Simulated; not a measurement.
# H₇InO₄Si: single points with varied inputs, part 2 of 2

Gaussian basis; the settings change from run to run. Earlier steps stand in the parts before.

## Step 8: revPBE0/def2-TZVP

This run has atoms shaken by 0.15 Å.

Contents of in.yaml:

```yaml
crystal:
  periodic: [false, false, false]
  atoms:
    - {symbol: O, position_ang: [-0.405940, 2.097374, 1.547560]}
    - {symbol: In, position_ang: [-1.062020, 0.844560, 0.291387]}
    - {symbol: O, position_ang: [-0.196366, -0.755822, 0.946887]}
    - {symbol: O, position_ang: [-2.382210, 0.551147, -1.261130]}
    - {symbol: O, position_ang: [0.683589, 0.391390, -0.926725]}
    - {symbol: Si, position_ang: [1.038148, -1.338146, -0.430747]}
    - {symbol: H, position_ang: [-1.276989, 2.978326, 1.522707]}
    - {symbol: H, position_ang: [0.451203, -0.972892, 1.603407]}
    - {symbol: H, position_ang: [-3.364146, 0.990611, -0.550569]}
    - {symbol: H, position_ang: [0.804465, 0.087210, -1.877149]}
    - {symbol: H, position_ang: [0.767169, -2.647807, -0.667258]}
    - {symbol: H, position_ang: [2.155890, -1.365852, 0.849757]}
    - {symbol: H, position_ang: [2.427616, -1.407910, -1.602560]}
basis:
  gaussian: {orbitals: def2-TZVP}
hamiltonian: {xc: {name: revPBE0}}
output: {forces: true}
```

Command:

```bash
$ dft run in.yaml --threads 4 --pin off --events-out ev --progress --plain --max-ram 11315MiB
```

The program printed:

```text
Functional definition: revPBE0
  name "revPBE0"
  cite "Zhang & Yang, Phys. Rev. Lett. 80, 890 (1998) doi:10.1103/PhysRevLett.80.890"
  cite "Adamo & Barone, J. Chem. Phys. 110, 6158 (1999) doi:10.1063/1.478522"
  cite "Perdew, Burke & Ernzerhof, Phys. Rev. Lett. 77, 3865 (1996) doi:10.1103/PhysRevLett.77.3865"
  parameter a = 0.25
  parameter kappa = 1.245
  parameter beta = 0.06672455060314922
  exchange = (1 - a)*pbe_x(kappa = kappa, mu = beta*pi^2/3) + a*exact_x
  correlation = pbe_c(beta = beta)
1661 factors; their error is unknown
mean field evaluation 1: about -21332.0731 eV, gradient 1.0e2 eV
mean field evaluation 2: about -21266.5731 eV, gradient 2.0e2 eV
mean field evaluation 4: about -21349.5061 eV, gradient 1.7e1 eV
mean field evaluation 8: about -21350.0002 eV, gradient 1.9e-1 eV
mean field evaluation 16: about -21350.0901 eV, gradient 4.7e-3 eV
mean field -21350.09010141 eV, -784.6013396160 hartree, gradient 5.3e-5 eV, S^2 0.000000; 0 other end points of the search recorded, 0 dependent functions left out
the calculation of the forces begins
reference -21350.09016926 eV, -784.6013421095 hartree; 37, 37 occupied and 216, 216 virtual orbitals, 1661 factors
Total energy: -21350.09016926 eV, -784.6013421095 hartree
Atom 0 at    -0.405940     2.097374     1.547560 Å, force    -4.050591     6.122200     1.393539 eV/Å
Atom 1 at    -1.062020     0.844560     0.291387 Å, force    -1.952921     0.677284    -3.201517 eV/Å
Atom 2 at    -0.196366    -0.755822     0.946887 Å, force     0.673253    -3.796334    -0.103729 eV/Å
Atom 3 at    -2.382210     0.551147    -1.261130 Å, force    -4.158646     2.325674     4.576348 eV/Å
Atom 4 at     0.683589     0.391390    -0.926725 Å, force     0.616522    -2.908907    -2.596125 eV/Å
Atom 5 at     1.038148    -1.338146    -0.430747 Å, force     5.737994     3.888205     2.078837 eV/Å
Atom 6 at    -1.276989     2.978326     1.522707 Å, force     4.396182    -4.019477     0.336315 eV/Å
Atom 7 at     0.451203    -0.972892     1.603407 Å, force     0.097109     0.234673     1.215248 eV/Å
Atom 8 at    -3.364146     0.990611    -0.550569 Å, force     4.185746    -2.099521    -3.636673 eV/Å
Atom 9 at     0.804465     0.087210    -1.877149 Å, force    -0.156736     1.794713     0.912062 eV/Å
Atom 10 at     0.767169    -2.647807    -0.667258 Å, force    -1.930765    -2.556329    -0.479876 eV/Å
Atom 11 at     2.155890    -1.365852     0.849757 Å, force    -1.385856    -0.061935    -1.531757 eV/Å
Atom 12 at     2.427616    -1.407910    -1.602560 Å, force    -2.071292     0.399753     1.037331 eV/Å
Dipole moment:    -0.883821     0.363284     0.321585 e Å
```

It took 7.5 s on 4 threads of Intel Xeon at 2.70GHz, shared host; peak memory 0.87 GiB.

Largest force 7.472 eV/Å, dipole 4.84 D.

## Step 9: CAM-B3LYP/def2-TZVPD

Contents of in.yaml:

```yaml
crystal:
  periodic: [false, false, false]
  atoms:
    - {symbol: O, position_ang: [-0.506498, 2.246208, 1.469108]}
    - {symbol: In, position_ang: [-1.015890, 0.744815, 0.280433]}
    - {symbol: O, position_ang: [-0.101517, -0.975075, 0.972208]}
    - {symbol: O, position_ang: [-2.630789, 0.558845, -0.842490]}
    - {symbol: O, position_ang: [0.618221, 0.126492, -1.016244]}
    - {symbol: Si, position_ang: [1.398350, -1.299761, -0.366265]}
    - {symbol: H, position_ang: [-1.094149, 3.002302, 1.408149]}
    - {symbol: H, position_ang: [0.226431, -0.970051, 1.874114]}
    - {symbol: H, position_ang: [-3.315796, 1.193964, -0.622507]}
    - {symbol: H, position_ang: [0.959297, 0.408943, -1.866997]}
    - {symbol: H, position_ang: [0.748611, -2.608443, -0.609783]}
    - {symbol: H, position_ang: [2.300691, -1.179385, 0.811399]}
    - {symbol: H, position_ang: [2.433338, -1.283854, -1.476425]}
basis:
  gaussian: {orbitals: def2-TZVPD}
hamiltonian: {xc: {name: CAM-B3LYP}}
```

The command is unchanged.

The program printed:

```text
Functional definition: CAM-B3LYP
  name "CAM-B3LYP"
  cite "Yanai, Tew & Handy, Chem. Phys. Lett. 393, 51 (2004) doi:10.1016/j.cplett.2004.06.011"
  cite "Iikura, Tsuneda, Yanai & Hirao, J. Chem. Phys. 115, 3540 (2001) doi:10.1063/1.1383587"
  cite "Becke, Phys. Rev. A 38, 3098 (1988) doi:10.1103/PhysRevA.38.3098"
  cite "Lee, Yang & Parr, Phys. Rev. B 37, 785 (1988) doi:10.1103/PhysRevB.37.785"
  cite "Vosko, Wilk & Nusair, Can. J. Phys. 58, 1200 (1980) doi:10.1139/p80-159"
  parameter alpha = 0.19
  parameter beta = 0.46
  parameter omega = 0.33/bohr
  parameter ac = 0.81
  # Exact exchange under (alpha + beta erf(omega r))/r, Becke's under what is left of 1/r.
  exchange = (1 - alpha - beta)*b88_x + beta*b88_x_sr(omega) + alpha*exact_x + beta*exact_x_lr(omega)
  correlation = (1 - ac)*vwn5_c + ac*lyp_c
1883 factors; their error is unknown
725 factors; integrals over basis functions are off by at most 1.2e-5 eV
mean field evaluation 1: about -21340.3612 eV, gradient 1.0e2 eV
mean field evaluation 2: about -21317.0236 eV, gradient 1.6e2 eV
mean field evaluation 4: about -21357.4993 eV, gradient 7.2e0 eV
mean field evaluation 8: about -21357.5789 eV, gradient 1.4e-1 eV
mean field evaluation 16: about -21357.6195 eV, gradient 2.8e-4 eV
mean field -21357.61953470 eV, -784.8780411859 hartree, gradient 6.5e-5 eV, S^2 0.000000; 0 other end points of the search recorded, 0 dependent functions left out
reference -21357.61971364 eV, -784.8780477615 hartree; 37, 37 occupied and 285, 285 virtual orbitals, 1883 factors
Total energy: -21357.61971364 eV, -784.8780477615 hartree
```

Wall time 10 s (4 threads of Intel Xeon at 2.70GHz, shared host); peak memory 1.2 GiB.

## Step 10: PBE0-DH/def2-SVPD

Set apart from the defaults: charge -1, multiplicity 2, atoms shaken by 0.03 Å, density fitting with def2-universal-jkfit, finite nuclei.

Contents of in.yaml:

```yaml
crystal:
  periodic: [false, false, false]
  atoms:
    - {symbol: O, position_ang: [-0.519291, 2.297148, 1.503449]}
    - {symbol: In, position_ang: [-1.009282, 0.709468, 0.275337]}
    - {symbol: O, position_ang: [-0.059894, -0.959282, 0.992946]}
    - {symbol: O, position_ang: [-2.617172, 0.537782, -0.863668]}
    - {symbol: O, position_ang: [0.564777, 0.094149, -1.036313]}
    - {symbol: Si, position_ang: [1.402313, -1.327542, -0.380749]}
    - {symbol: H, position_ang: [-1.040968, 3.009412, 1.402754]}
    - {symbol: H, position_ang: [0.238543, -0.960479, 1.891331]}
    - {symbol: H, position_ang: [-3.329839, 1.193586, -0.604761]}
    - {symbol: H, position_ang: [0.897305, 0.413559, -1.888975]}
    - {symbol: H, position_ang: [0.766529, -2.591588, -0.634661]}
    - {symbol: H, position_ang: [2.344710, -1.201523, 0.775780]}
    - {symbol: H, position_ang: [2.401769, -1.284362, -1.522214]}
basis:
  gaussian: {orbitals: def2-SVPD, fitting: {mean_field: def2-universal-jkfit}, nuclear_model: gaussian}
total_charge: -1
magnetization: {spin_polarized: true, initial_magnetization: 1}
hamiltonian: {xc: {name: PBE0-DH}}
```

Launched as before.

The program printed:

```text
Functional definition: PBE0-DH
  name "PBE0-DH"
  cite "Brémond & Adamo, J. Chem. Phys. 135, 024106 (2011) doi:10.1063/1.3604569"
  cite "Perdew, Burke & Ernzerhof, Phys. Rev. Lett. 77, 3865 (1996) doi:10.1103/PhysRevLett.77.3865"
  parameter a = 1/2
  parameter c = 1/8
  exchange = (1 - a)*pbe_x + a*exact_x
  correlation = (1 - c)*pbe_c + c*(mp2_os + mp2_ss)
780 factors; integrals over basis functions are off by at most 3.3e-1 eV
mean field evaluation 1: about -21320.0640 eV, gradient 4.4e1 eV
mean field evaluation 2: about -21320.0641 eV, gradient 4.4e1 eV
mean field evaluation 4: about -21327.1718 eV, gradient 4.5e0 eV
mean field evaluation 8: about -21327.2793 eV, gradient 2.3e-1 eV
mean field evaluation 16: about -21327.2822 eV, gradient 7.3e-4 eV
mean field evaluation 32: about -21327.1091 eV, gradient 2.3e0 eV
mean field -21327.28219373 eV, -783.7631644684 hartree, gradient 2.4e-6 eV, S^2 0.751979; 2 other end points of the search recorded, 0 dependent functions left out
13 core orbitals not correlated: weight in the atoms' cores, before any rotation towards them, 1.000 or more for the frozen orbitals, at most 0.000 for the correlated occupied ones
reference -21327.28223036 eV, -783.7631658147 hartree; 25, 24 occupied and 166, 167 virtual orbitals, 780 factors
second order -36.08090003 eV of doubles, -0.00000000 eV of singles
Total energy: -21331.79234287 eV, -783.9289093921 hartree
```

Run time: 11 s. Hardware: 4 threads of Intel Xeon at 2.70GHz, shared host; peak memory 0.64 GiB.

⟨S²⟩ 0.752.

## Step 11: All runs side by side

```
               level  charge  multiplicity  geometry  functions  energy (eV)   time
   B97M-V/def2-TZVPD       0             1    shaken        322   -21351.929   44 s
 r2SCAN50/def2-mTZVP       1             2   relaxed        175   -21341.708   11 s
    PBE0/def2-mTZVPP       1             2   relaxed        194   -21338.104   23 s
 r2SCANh/def2-mTZVPP       0             1   relaxed        194   -21356.212    6 s
    wB97X/def2-mTZVP       0             1   relaxed        175   -21358.205    6 s
   B3LYP5/def2-TZVPP       0             1   relaxed        314   -21375.642    9 s
   revPBE0/def2-TZVP       0             1    shaken        253   -21350.090  7.5 s
CAM-B3LYP/def2-TZVPD       0             1   relaxed        322   -21357.620   10 s
   PBE0-DH/def2-SVPD      -1             2    shaken        204   -21331.792   11 s
```

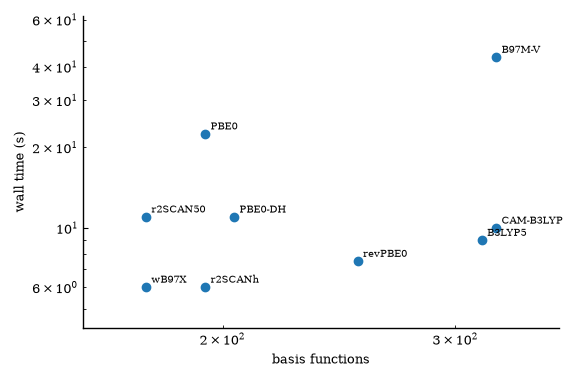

Wall time against the number of basis functions (shared host).

## Step 12: Results

The summary covers parts 1 to 2.

| quantity | value |
| --- | --- |
| runs | 9 |
| quickest | r2SCANh/def2-mTZVPP, 6 s |
| slowest | B97M-V/def2-TZVPD, 44 s |
| spread of total energies, same state and geometry | 19.4 eV |
| dipole, same state and geometry | 2.62 to 2.73 D |

**Reading.** Run time spans a factor of 7, from r2SCANh/def2-mTZVPP to B97M-V/def2-TZVPD. The jobs differ in tasks and options as well as level. Total energies at one charge and spin differ by 19 eV between levels, so only differences within one level mean anything. Some of these runs are scalar-relativistic and others not, which shifts the totals of all-electron atoms past neon by several eV an atom and more; core potentials, where a basis has them, take the core out of the total altogether. At the PBE0-D4/def2-TZVP geometry and in the same state, the sound runs without point charges leave forces up to 0.40 eV/Å (B3LYP5/def2-TZVPP), against 7.5 eV/Å where the atoms were moved.
